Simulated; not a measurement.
**ZnSe (Stilleite, F-43m): phonons and vibrational spectra**

Aim: the vibrations of ZnSe (Stilleite, F-43m), their spectra, and whether the structure is stable.

Program: an electronic-structure code. Level of theory: DFT PBE, scalar-relativistic, plane waves, PAW. Results are calculated unless marked as measured.

### 1. The starting structure

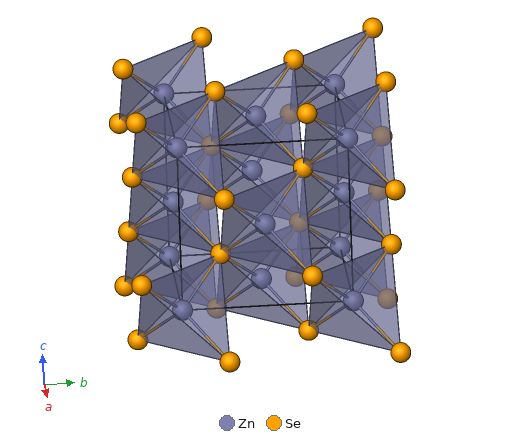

Start, viewed slightly off an axis; zinc blue, selenium orange. This picture shows the conventional cell, with its axes. Some periodic images of atoms are drawn too.

### 2. Bringing the structure to rest

Harmonic phonons are second derivatives at a point where the forces vanish, and they are wanted at zero stress, so atoms and cell are relaxed first.

input.yaml reads:

```yaml
crystal:
  lattice:
    - [0.0, 2.8338, 2.8338]
    - [2.8338, 0.0, 2.8338]
    - [2.8338, 2.8338, 0.0]
  atoms:
    - { symbol: Zn, position: [0.0, 0.0, 0.0] }
    - { symbol: Se, position: [0.25, 0.25, 0.25] }
kpoints:
  mp_grid: { grid: [8, 8, 8] }
hamiltonian:
  xc: pbe
scf:
  occupations: { method: gaussian, width: 0.02 }
output:
  forces: true
  stress: true
  eigenvalues: true
relax:
  adjacent_minimum: "off"
  f_tol: 0.005
  max_steps: 80
  cell: { stress_tol: 0.05 }
```

Run with:

```
dft run input.yaml --threads 8 --pin off --max-ram 15360MiB --backend cpu --events-out ev --progress --plain --runs-dir out
```

Numbers of over 12 decimals in the logs are rounded to 6 here.

Log:

```text
Engine: dft, aarch64-unknown-linux-gnu
Pseudopotentials: kind: paw
Pseudopotential: Zn, paw, valence charge 12, recommended cutoff 420 eV (normal), Zn.paw
Pseudopotential: Se, paw, valence charge 16, recommended cutoff 420 eV (normal), Se.paw
Functional definition: PBE
  parameter kappa = 0.804
  parameter beta = 0.066725
  exchange = pbe_x(kappa = kappa, mu = beta*pi^2/3)
  correlation = pbe_c(beta = beta)
Crystal: 2 atoms, lattice volume = 45.513 Å³
Basis set: ecut = 420 eV, 893 PW (Γ), exchange–correlation on 54×54×54 points (8 copies of the dense FFT grid, shifted against one another)
Bands: 18, of which v1, the nominal top of the filled ones, is band 14 counted from 1 (13 counted from 0)
Symmetry: 24 space group operations
Space group: F-43m (ITA 216), of the structure as read, at distance tolerance 3.6e-5 Å
k-points: 29 of 512 (time reversal used)
Non-local potential: Zn, projectors of the file, l = 0: 2, l = 1: 2, l = 2: 3, l = 3: 1
Non-local potential: Se, projectors of the file, l = 0: 2, l = 1: 2, l = 2: 3, l = 3: 1
PAW form: soft (Blöchl's): semilocal exchange-correlation on the pseudo side does not see the compensation charge
PAW one-centre angular grid: Zn, 590 points (default); XC on 64 Gauss nodes
PAW one-centre angular grid: Se, 590 points (default); XC on 64 Gauss nodes
Initial density: superposition of atomic densities (neutral atoms: chi_scale 0, normalization atom), corrected by the library's trained network
Initial wavefunctions: pseudopotential atomic-orbital guess
Functional: x = pbe(κ = 0.804, μ = 0.219515), c = pbe(β = 0.066725)
SCF iter   1: F=—  HF=-8789.526412 eV  |F-HF|=—  |Δ(HF+E_count)|=         —  Δρ=7.91e-4  dr2=4.16e-4  ethr=1.77e-3  ⟨swp⟩=5.9  Hψ=2663  notcnv=0
preconditioner: auto → none  [insulator: Δε(μ)=1.281 eV  Ē_g=11.918 eV  σ=0.020 eV  W_gap=1.00  n_scr=14 (ndim 8)  ℏωp=23.4 eV  f_vac=0.121  D(μ)=0.00/eV (n_scr^D=0)  ε∞_Penn≈4.8]
SCF iter   2: F=—  HF=-8789.526240 eV  |F-HF|=—  |Δ(HF+E_count)|=   1.72e-4  Δρ=3.62e-4  dr2=3.23e-5  ethr=1.49e-6  ⟨swp⟩=2.1  Hψ=1249  notcnv=0
SCF iter   3: F=—  HF=-8789.526260 eV  |F-HF|=—  |Δ(HF+E_count)|=   2.00e-5  Δρ=1.73e-4  dr2=7.26e-6  ethr=1.15e-7  ⟨swp⟩=2.0  Hψ=837  notcnv=0
SCF iter   4: F=—  HF=-8789.526260 eV  |F-HF|=—  |Δ(HF+E_count)|=   2.83e-8  Δρ=7.74e-5  dr2=1.04e-6  ethr=2.59e-8  ⟨swp⟩=2.0  Hψ=754  notcnv=0
SCF iter   5: F=—  HF=-8789.526263 eV  |F-HF|=—  |Δ(HF+E_count)|=   3.61e-6  Δρ=1.79e-5  dr2=2.25e-7  ethr=3.72e-9  ⟨swp⟩=2.0  Hψ=928  notcnv=0
SCF iter   6: F=-8789.526263 eV  HF=-8789.526263 eV  |F-HF|=4.69e-9  |Δ(HF+E_count)|=   1.41e-8  Δρ=4.33e-6  dr2=7.71e-9  ethr=3.57e-10  ⟨swp⟩=5.7  Hψ=2455  notcnv=0
SCF 1 converged in 6 iterations: F = -8789.526263 eV  dr2 = 7.71e-9
  greatest PAW one-centre occupation: 1.000 electrons in one spin orbital (limit 2), on the Se atom at site 1 (counted from 0), in its partial waves of l = 2
relax step   1: F+E_penalty+E_count = -8789.52626344 eV  Δ(F+E_penalty+E_count) = +0.000e0 eV  max|allowed force component| = 1.527e-16 eV/Å  Δτ_max = 0.0000 Å  P = +2.104 GPa  Ω = 45.513 Å³  (6 SCF iters, dr2 threshold 1.00e-7 eV, accepted)
Crystal: 2 atoms, lattice volume = 46.674 Å³
Basis set: ecut = 420 eV, 941 PW (Γ), exchange–correlation on 54×54×54 points (8 copies of the dense FFT grid, shifted against one another)
Initial density: handed on by an earlier stage of this run
Initial wavefunctions: those handed on with the density
iter 1 solved again at ethr=1.25e-6 eV; its pass at ethr=3.10e-3 eV (dr2=3.51e-4 eV) is discarded
SCF iter   1: F=—  HF=-8789.535334 eV  |F-HF|=—  |Δ(HF+E_count)|=         —  Δρ=7.92e-4  dr2=3.65e-4  ethr=1.25e-6  ⟨swp⟩=2.1  Hψ=3250  notcnv=0
preconditioner: auto → none  [insulator: Δε(μ)=1.194 eV  Ē_g=11.781 eV  σ=0.020 eV  W_gap=1.00  n_scr=14 (ndim 8)  ℏωp=23.1 eV  f_vac=0.127  D(μ)=0.00/eV (n_scr^D=0)  ε∞_Penn≈4.8]
SCF iter   2: F=—  HF=-8789.535292 eV  |F-HF|=—  |Δ(HF+E_count)|=   4.29e-5  Δρ=5.37e-4  dr2=7.95e-5  ethr=1.25e-6  ⟨swp⟩=2.0  Hψ=782  notcnv=0
SCF iter   3: F=—  HF=-8789.535295 eV  |F-HF|=—  |Δ(HF+E_count)|=   3.41e-6  Δρ=1.85e-4  dr2=1.80e-5  ethr=2.84e-7  ⟨swp⟩=2.0  Hψ=754  notcnv=0
SCF iter   4: F=—  HF=-8789.535291 eV  |F-HF|=—  |Δ(HF+E_count)|=   4.43e-6  Δρ=7.15e-5  dr2=1.23e-6  ethr=6.42e-8  ⟨swp⟩=2.0  Hψ=763  notcnv=0
SCF iter   5: F=-8789.535291 eV  HF=-8789.535291 eV  |F-HF|=1.71e-8  |Δ(HF+E_count)|=   1.84e-7  Δρ=1.02e-5  dr2=5.96e-8  ethr=7.14e-10  ⟨swp⟩=5.7  Hψ=2412  notcnv=0
SCF 2 converged in 5 iterations: F = -8789.535291 eV  dr2 = 5.96e-8
relax step   2: F+E_penalty+E_count = -8789.53529076 eV  Δ(F+E_penalty+E_count) = -9.027e-3 eV  max|allowed force component| = 6.997e-17 eV/Å  Δτ_max = 0.0000 Å  P = +0.530 GPa  Ω = 46.674 Å³  energy of the carried Pulay correction = -3.847e-4 eV  (5 SCF iters, dr2 threshold 2.00e-7 eV, accepted)
Crystal: 2 atoms, lattice volume = 47.078 Å³
iter 1 solved again at ethr=1.81e-7 eV; its pass at ethr=3.10e-3 eV (dr2=5.07e-5 eV) is discarded
SCF iter   1: F=—  HF=-8789.535872 eV  |F-HF|=—  |Δ(HF+E_count)|=         —  Δρ=2.65e-4  dr2=4.25e-5  ethr=1.81e-7  ⟨swp⟩=2.2  Hψ=3138  notcnv=0
preconditioner: auto → none  [insulator: Δε(μ)=1.156 eV  Ē_g=11.746 eV  σ=0.020 eV  W_gap=1.00  n_scr=14 (ndim 8)  ℏωp=23.0 eV  f_vac=0.127  D(μ)=0.00/eV (n_scr^D=0)  ε∞_Penn≈4.8]
SCF iter   2: F=—  HF=-8789.535862 eV  |F-HF|=—  |Δ(HF+E_count)|=   1.07e-5  Δρ=1.88e-4  dr2=9.61e-6  ethr=1.52e-7  ⟨swp⟩=2.0  Hψ=745  notcnv=0
SCF iter   3: F=—  HF=-8789.535863 eV  |F-HF|=—  |Δ(HF+E_count)|=   8.60e-7  Δρ=6.20e-5  dr2=2.09e-6  ethr=3.43e-8  ⟨swp⟩=2.0  Hψ=754  notcnv=0
SCF iter   4: F=-8789.535862 eV  HF=-8789.535862 eV  |F-HF|=3.17e-8  |Δ(HF+E_count)|=   3.32e-7  Δρ=2.36e-5  dr2=1.35e-7  ethr=7.14e-10  ⟨swp⟩=3.4  Hψ=2230  notcnv=0
SCF 3 converged in 4 iterations: F = -8789.535862 eV  dr2 = 1.35e-7
relax step   3: F+E_penalty+E_count = -8789.53586215 eV  Δ(F+E_penalty+E_count) = -5.714e-4 eV  max|allowed force component| = 6.534e-17 eV/Å  Δτ_max = 0.0000 Å  P = +0.031 GPa  Ω = 47.078 Å³  energy of the carried Pulay correction = -5.165e-4 eV  (4 SCF iters, dr2 threshold 2.00e-7 eV, accepted)
Basis set: ecut = 420 eV, 941 PW (Γ), exchange–correlation on 60×60×60 points (8 copies of the dense FFT grid, shifted against one another)
Initial wavefunctions: pseudopotential atomic-orbital guess (no wavefunctions were taken with the density)
iter 1 solved again at ethr=1.16e-7 eV; its pass at ethr=3.10e-3 eV (dr2=3.24e-5 eV) is discarded
SCF iter   1: F=—  HF=-8789.528135 eV  |F-HF|=—  |Δ(HF+E_count)|=         —  Δρ=7.56e-4  dr2=1.10e-5  ethr=1.16e-7  ⟨swp⟩=2.8  Hψ=3835  notcnv=0
preconditioner: auto → none  [insulator: Δε(μ)=1.160 eV  Ē_g=11.755 eV  σ=0.020 eV  W_gap=1.00  n_scr=14 (ndim 8)  ℏωp=23.0 eV  f_vac=0.127  D(μ)=0.00/eV (n_scr^D=0)  ε∞_Penn≈4.8]
SCF iter   2: F=—  HF=-8789.534252 eV  |F-HF|=—  |Δ(HF+E_count)|=   6.12e-3  Δρ=3.77e-4  dr2=2.44e-6  ethr=3.91e-8  ⟨swp⟩=2.0  Hψ=877  notcnv=0
SCF iter   3: F=—  HF=-8789.535954 eV  |F-HF|=—  |Δ(HF+E_count)|=   1.70e-3  Δρ=1.67e-4  dr2=5.80e-7  ethr=8.73e-9  ⟨swp⟩=2.0  Hψ=807  notcnv=0
SCF iter   4: F=—  HF=-8789.536354 eV  |F-HF|=—  |Δ(HF+E_count)|=   4.00e-4  Δρ=2.20e-5  dr2=3.61e-8  ethr=2.07e-9  ⟨swp⟩=2.0  Hψ=781  notcnv=0
SCF iter   5: F=—  HF=-8789.536360 eV  |F-HF|=—  |Δ(HF+E_count)|=   6.45e-6  Δρ=4.13e-6  dr2=5.11e-9  ethr=1.29e-10  ⟨swp⟩=2.0  Hψ=923  notcnv=0
SCF iter   6: F=—  HF=-8789.536360 eV  |F-HF|=—  |Δ(HF+E_count)|=   1.25e-8  Δρ=2.13e-6  dr2=1.16e-9  ethr=1.83e-11  ⟨swp⟩=2.0  Hψ=754  notcnv=0
SCF iter   7: F=—  HF=-8789.536360 eV  |F-HF|=—  |Δ(HF+E_count)|=   1.22e-8  Δρ=5.73e-7  dr2=7.22e-11  ethr=4.13e-12  ⟨swp⟩=2.0  Hψ=731  notcnv=0
SCF iter   8: F=-8789.536360 eV  HF=-8789.536360 eV  |F-HF|=3.09e-11  |Δ(HF+E_count)|=   1.50e-9  Δρ=9.37e-8  dr2=5.82e-12  ethr=1.00e-12  ⟨swp⟩=5.6  Hψ=2282  notcnv=0
SCF 4 converged in 8 iterations: F = -8789.536360 eV  dr2 = 5.82e-12
relax step   4: F+E_penalty+E_count = -8789.53635999 eV  Δ(F+E_penalty+E_count) = -4.978e-4 eV  max|allowed force component| = 6.650e-17 eV/Å  Δτ_max = 0.0000 Å  P = +0.030 GPa  Ω = 47.078 Å³  stress off target by 3.00e-2 GPa  SCF on the basis re-selected at this cell (its energy is not comparable with the rows above)  (8 SCF iters)
basis re-selected at this cell: Δ(F+E_penalty+E_count) = -4.978e-4 eV, ΔP = -0.001 GPa vs the last step (what re-selecting the basis moved, of the pressure what is left beyond the Pulay correction that the steps carried, after the strain that the cell walked since its last selection, with what the two solves' SCF thresholds leave and, on support functions, any second-order correction that the steps lacked; it is no measure of the basis error at this ecutwfc). The dense FFT grid was sized anew with the basis: this SCF ran on 30×30×30 points, the steps before it on 27×27×27, so part of this shift can come from that change (see relax.cell in the input reference). [rest of the remark cut]
SCF converged after 8 iterations
Free energy (F): -8789.536360 eV
Harris-Foulkes:  -8789.536360 eV  (|F-HF|=3.09e-11)
Internal energy: -8789.536360 eV  (E = F + TS)
E sigma→0 (E₀):  -8789.536360 eV
Fermi energy:    6.900760 eV
--- Per-component energies (eV) ---
  E_band       = -391.603763
  E_kinetic    = 249.346964
  E_local      = -4441.555071  (includes V_loc(G=0)·N_el)
  E_nonlocal   = 18.688599
  E_hartree    = 2055.232410
  E_xc         = -241.034876
  E_vxc        = -149.662735  (∫ρ·V_xc dr)
  E_paw        = -3739.765897  (= ΣΔE_a)
  E_vpaw       = -178.885478  (= ΣTr[D̂ρ^β])
  E_aug_tail   = -0.000935  (compensation charges beyond the density's cutoff)
  E_ewald      = -2690.447554
  E_smearing   = -0.000000  (= −TS)
  E_closure    = 0.000000  (closes the sum)
  Σ components = -8789.536360   (vs F -8789.536360, Δ=0.00e0)
--- Forces (eV/Å), atoms counted from 1 ---
  atom   1  Zn     0.00000000    -0.00000000    -0.00000000
  atom   2  Se     0.00000000     0.00000000     0.00000000
  max |Σ_I F_I| component: 8.90e-17 eV/Å
--- Stress (GPa, compression-positive) ---
        0.029986      -0.000000       0.000000
        0.000000       0.029986       0.000000
        0.000000       0.000000       0.029986
  P = ⅓ Tr σ = 0.0300 GPa (0.300 kbar)
--- Band table (eV; the first three rows and the last of 29) ---
  k-point 0: bands = [... 10 lower, 0.2410, 6.3234, 6.3234, 6.3234, 7.4778, 12.1425, 12.1425, 12.1425]
  k-point 1: bands = [... 10 lower, 0.2398, 5.0278, 6.1808, 6.1808, 8.4725, 12.0587, 12.3849, 12.3849]
  k-point 2: bands = [... 10 lower, 0.2413, 3.3642, 5.8746, 5.8746, 8.9823, 12.7525, 12.7525, 12.7935]
  k-point 28: bands = [... 10 lower, 0.5148, 1.8029, 3.6992, 3.8168, 11.7189, 11.8067, 13.2172, 14.0397]
--- Relaxed structure (3 steps of the walk, 3 accepted, 1 SCFs on fresh bases) ---
  F+E_penalty+E_count = -8789.53635999 eV   max|allowed force component| = 6.650e-17 eV/Å   (the final SCF, on the basis selected at the relaxed cell)
  cell:  # Å, volume = 47.0785 Å³
    - [0, 2.865920, 2.865920]
    - [2.865920, 0, 2.865920]
    - [2.865920, 2.865920, 0]
  atoms:
    - { symbol: Zn, position: [0, 0, 0] }
    - { symbol: Se, position: [0.25, 0.25, 0.25] }
```

Run time: 1.7 s. Hardware: 8 threads of Arm Neoverse V2, shared host; peak memory 0.42 GiB.

The steps of the relaxation:

```tsv
step	energy less that of the first step (eV)	largest force component (eV/Å)	pressure (GPa)	volume (Å³)
1	0.0000	0.0000	2.10	45.51
2	-0.0090	0.0000	0.53	46.67
3	-0.0096	0.0000	0.03	47.08
4*	-0.0101	0.0000	0.03	47.08
```

Relaxation steps marked * repeat the geometry before them on a plane-wave basis chosen anew for their cell, so energy and pressure can jump there.

The run keeps the 24 symmetry operations that it works with, so distortions that break them were not tested.

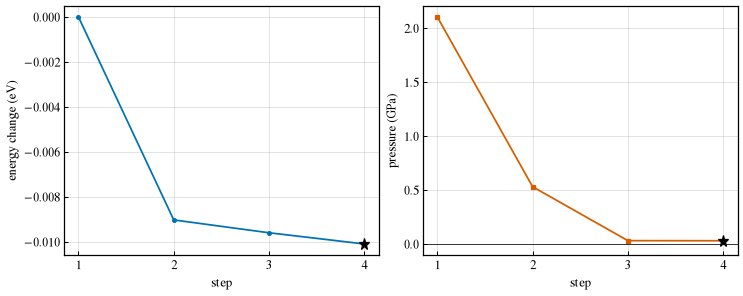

Energy and pressure along the relaxation. Stars mark steps on a basis chosen anew.

```tsv
conventional cell, symmetrised	before	after	change
a (Å)	5.668	5.732	+1.1 %
b (Å)	5.668	5.732	+1.1 %
c (Å)	5.668	5.732	+1.1 %
volume (Å³/atom)	22.76	23.54	+3.4 %
```

Final coordinates:

```xyz
2
Lattice="0.0000 2.8659 2.8659 2.8659 0.0000 2.8659 2.8659 2.8659 0.0000" Properties=species:S:1:pos:R:3 pbc="T T T"
Zn    0.0000    0.0000    0.0000
Se    1.4330    1.4330    1.4330
```

This step gave:

```yaml
pressure: 0.02999 GPa
gap_on_the_k_mesh: 1.154 eV
volume_per_atom: 23.54 Å³
direct_gap_on_mesh: 1.154 eV
```

In this step the volume went from 22.76 to 23.54 Å³/atom.

### 3. Tight relaxation

Phonons need a cell at rest on their own settings, so the relaxation is repeated with tight tolerances on forces and stress, using the mesh and the filling of the phonon run that follows.

input.yaml, the sections that differ from step 2:

```yaml
crystal:
  lattice:
    - [0.0, 2.8659201414, 2.8659201414]
    - [2.8659201414, 0.0, 2.8659201414]
    - [2.8659201414, 2.8659201414, 0.0]
  atoms:
    - { symbol: Zn, position: [0.0, 0.0, 0.0] }
    - { symbol: Se, position: [0.25, 0.25, 0.25] }
scf:
  occupations: { method: fixed }
relax:
  adjacent_minimum: "off"
  f_tol: 0.001
  max_steps: 60
  cell: { stress_tol: 0.01 }
# kpoints, hamiltonian, output: as in step 2
```

Log:

```text
[...]
Crystal: 2 atoms, lattice volume = 47.078 Å³
Basis set: ecut = 420 eV, 941 PW (Γ), exchange–correlation on 60×60×60 points (8 copies of the dense FFT grid, shifted against one another)
Bands: 18, of which v1, the nominal top of the filled ones, is band 14 counted from 1 (13 counted from 0)
Symmetry: 24 space group operations
[...]
k-points: 29 of 512 (time reversal used)
[...]
k-point 28: bands = [... 10 lower, 0.5101, 1.7995, 3.6955, 3.8133, 11.7117, 11.8014, 13.2109, 14.0344]
--- Relaxed structure (2 steps of the walk, 2 accepted, 1 SCFs on fresh bases) ---
[...]
cell:  # Å, volume = 47.0974 Å³
    - [0, 2.866304, 2.866304]
    - [2.866304, 0, 2.866304]
    - [2.866304, 2.866304, 0]
  atoms:
    - { symbol: Zn, position: [0, 0, 0] }
    - { symbol: Se, position: [0.250000, 0.250000, 0.250000] }
[key lines of the parts left out:]
SCF converged after 6 iterations
Free energy (F): -8789.536356 eV
Fermi energy:    6.318053 eV
P = ⅓ Tr σ = 0.0073 GPa (0.073 kbar)
```

Wall time 1.2 s (8 threads); peak memory 0.4 GiB; 7.3 s of CPU time.

Little changed from the start: no atom moved by 0.005 Å and no cell edge by 0.1 %.

Numbers from this step:

* pressure: 0.007297 GPa
* gap on the k-mesh: 1.153 eV
* volume per atom: 23.55 Å³
* direct gap on mesh: 1.153 eV

The forces vanish by symmetry and the pressure is 0.007 GPa, within the tolerances set. The cell now holds 23.55 Å³/atom.

(Continued in part 2 of 2.)

[Logs are printed without paths, hosts, clocks, repeated set-up lines and the standing remarks that a program may print on its own settings, such as how far it seeks lower states.]

[Hosts, paths, dates, database ids (printed as entryN), source tags and the programs' standing remarks are cut or masked in the printed files.]
